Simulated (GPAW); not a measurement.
# Ti: plasmons and their dispersion

Wanted: the plasmon energy of Ti and how it moves with q.

Program: GPAW 26.7.0. Level of theory: DFT, PBE, plane-wave PAW (GPAW data sets), scalar-relativistic, RPA, finite momentum transfer. Results are calculated unless marked as measured.

## (1) The structure

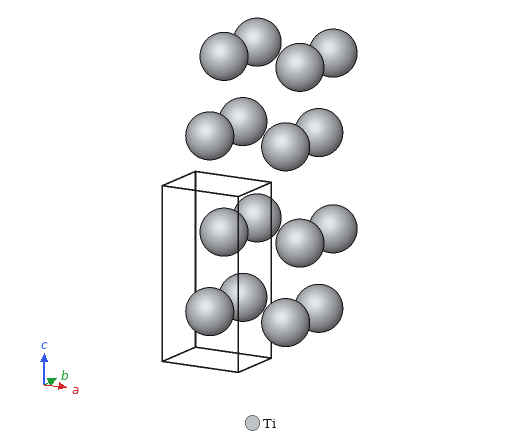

The cell as given, slightly off an axis (titanium light grey). 2×2×2 cells are drawn.

Structure file:

```xyz
2
Lattice="2.9500 0.0000 0.0000 -1.4750 2.5548 0.0000 0.0000 0.0000 4.6800" Properties=species:S:1:pos:R:3 pbc="T T T"
Ti    1.4750    0.8516    3.5100
Ti    0.0000    1.7032    1.1700
```

## (2) Loss at finite momentum

The inverse dielectric function at finite momentum is what electrons and inelastic X-rays measure.

eels.py reads:

```python
import numpy as np
from gpaw.response.df import DielectricFunction

df = DielectricFunction('full.gpw', frequencies={'type': 'nonlinear', 'domega0': 0.03, 'omega2': 8},
                        ecut=50,
                        eta=0.15,
                        nbands=31,
                        txt='df.txt')
for i, q_c in enumerate([[0.0476190476, 0.0000000000, 0.0000000000], [0.0952380952, 0.0000000000, 0.0000000000], [0.1428571429, 0.0000000000, 0.0000000000], [0.1904761905, 0.0000000000, 0.0000000000], [0.2857142857, 0.0000000000, 0.0000000000], [0.3333333333, 0.0000000000, 0.0000000000]]):
    df.get_eels_spectrum(xc='RPA', q_c=np.array(q_c), filename=f'eels_{i}.csv')
```

Launch:

```bash
OMP_NUM_THREADS=1 python eels.py
```

Numbers of over 12 decimals in the logs are rounded to 6 here.

The log of the run:

```text
Using integrator: PointIntegrator
NonLinearFrequencyDescriptor(from 0.000 to 84.484 eV, 525 points)
Nonperiodic BCs:  [False False False]
Using integrator: PointIntegrator
NonLinearFrequencyDescriptor(from 0.000 to 84.484 eV, 525 points)
Nonperiodic BCs:  [False False False]
Using integrator: PointIntegrator

Calculating chi0 body with:
    Ground state adapter containing:
    Number of spins: 1
    Number of kpoints: 4851
    Number of irreducible kpoints: 473
    Number of completely occupied states: 10
    Number of partially occupied states: 14

    Linear response parametrization:
    q_c: [0.0476190476, 0.0, 0.0]
    Number of frequency points: 525
    Planewave cutoff: 50.0
    Number of bands: 31
    Number of planewaves: 29
    Broadening (eta): 0.15

Integrating chi0 body.

Symmetries of q_c:
    Direct symmetries (Uq -> q): 2
    Indirect symmetries (TUq -> q): 0
In total 2 allowed symmetries.

2541 groups of equivalent kpoints. 47.619048% reduction.

Integral kind: spectral function
```

Elapsed: 4.1 min, on 1 thread of AMD EPYC 9R14 (Zen 4), shared host; peak memory 0.25 GiB.

Numbers from this step:

```
centre of weight of the strongest loss peak in the window : 17.98 eV
```

The loss function −Im 1/ε(q,E) has structure finer than the step of the table below, so its rows give means over 2 eV, whole bins alone (the curve runs from 0 to 22.0 eV). Peaks (eV: height): q = 0.12 Å⁻¹ 8.8: 0.798, 18.0: 2.64; q = 0.23 Å⁻¹ 8.8: 0.695, 17.9: 2.64; q = 0.35 Å⁻¹ 17.8: 2.36; q = 0.47 Å⁻¹ 17.9: 2.17; q = 0.70 Å⁻¹ 8.2: 0.616, 20.3: 1.88.

The momentum lies along (0.87, 0.50, 0.00); shown as far as the bands summed reach, 22 eV. The loss function −Im 1/ε(q,E) by energy loss; means over each step:

```csv
energy loss (eV),q = 0.12 Å⁻¹,q = 0.23 Å⁻¹,q = 0.35 Å⁻¹,q = 0.47 Å⁻¹,q = 0.70 Å⁻¹,q = 0.82 Å⁻¹
2,0.0374,0.0379,0.0388,0.0398,0.0442,0.0477
4,0.0629,0.0663,0.0716,0.0781,0.0937,0.105
6,0.186,0.184,0.178,0.171,0.163,0.159
8,0.371,0.374,0.384,0.405,0.451,0.460
10,0.368,0.371,0.375,0.376,0.370,0.373
12,0.497,0.505,0.503,0.486,0.428,0.414
14,0.846,0.812,0.780,0.751,0.674,0.616
16,1.63,1.58,1.49,1.38,1.15,1.05
18,2.48,2.39,2.25,2.07,1.67,1.52
20,1.65,1.70,1.76,1.81,1.72,1.59
```

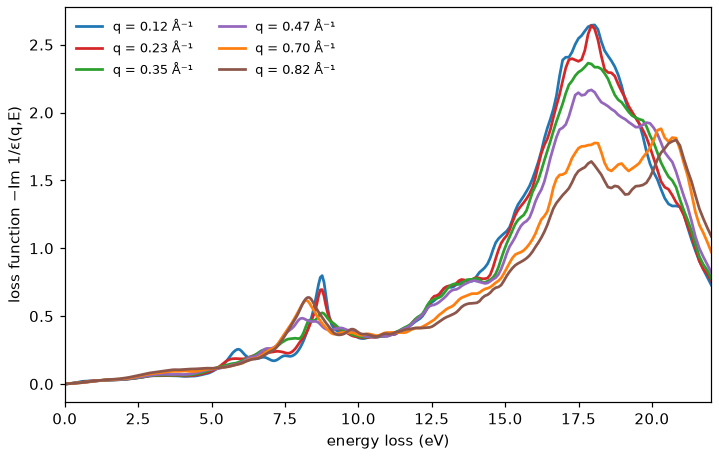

Loss function −Im 1/ε(q,E) against energy loss.

## (3) Results

```json
{
 "centre of weight of the strongest loss peak in the window (loss at finite momentum, q = 0.12 per Å)": "18.0 eV"
}
```

At q = 0.12 Å⁻¹ the loss function has distinct maxima near 8.7 eV and 18.0 eV. Loss at finite momentum: the centre of weight of the main loss peak, taken over the points above half height, moves from 18.0 eV at q = 0.12 Å⁻¹ to 18.5 eV at 0.47 Å⁻¹. Heights and fine structure depend on the k-mesh and the broadening typed. The window ends at 22 eV, and stronger loss can lie above it. 

[Machine, clock and banner lines and Python warnings are left out of the logs.]

[Logs are printed without paths, hosts, clocks, repeated set-up lines and the standing remarks that a program may print on its own settings, such as how far it seeks lower states.]

[Hosts, paths, dates, database ids (printed as entryN), source tags and the programs' standing remarks are cut or masked in the printed files.]
